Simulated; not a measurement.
# PtS₂: electron bands

Three layers of PtS₂, with a = 3.543 Å in the plane. The plot shows bands taken from a PBEsol calculation with spin–orbit coupling by the program (a plane-wave cutoff of 420 eV and 12 × 12 × 1 k-points). Zero is the top of the valence band.

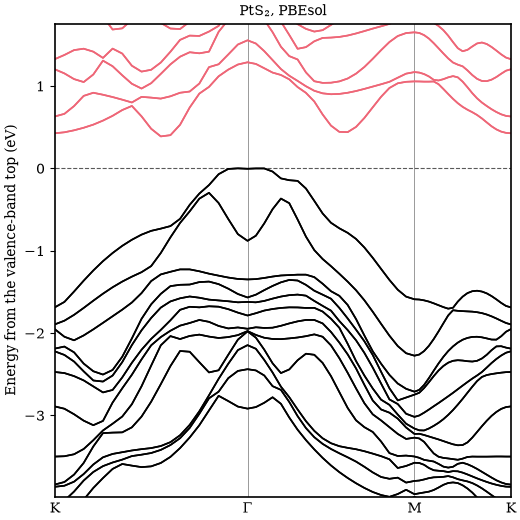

## Exercises

1. Where on the path is the highest filled state?
2. Where is the bottom of the conduction band?
3. Is the gap on this path direct, and how large is it?

## Answers

1. Between Γ and K (about 5 % of the way from Γ).
2. Between Γ and K (about 45 % of the way from Γ).
3. Indirect, 0.39 eV; the smallest vertical gap is 1.10 eV.

Gaps from PBEsol tend to fall short of measured ones, often by a third or more.

Cost of the run (SCF and bands, PBEsol, spin-orbit, PtS2, 9 atoms, k-mesh 12×12×1, cutoff 420 eV): 3.2 min of wall time on 4 threads of Intel Xeon 6975P-C (Granite Rapids), shared host.
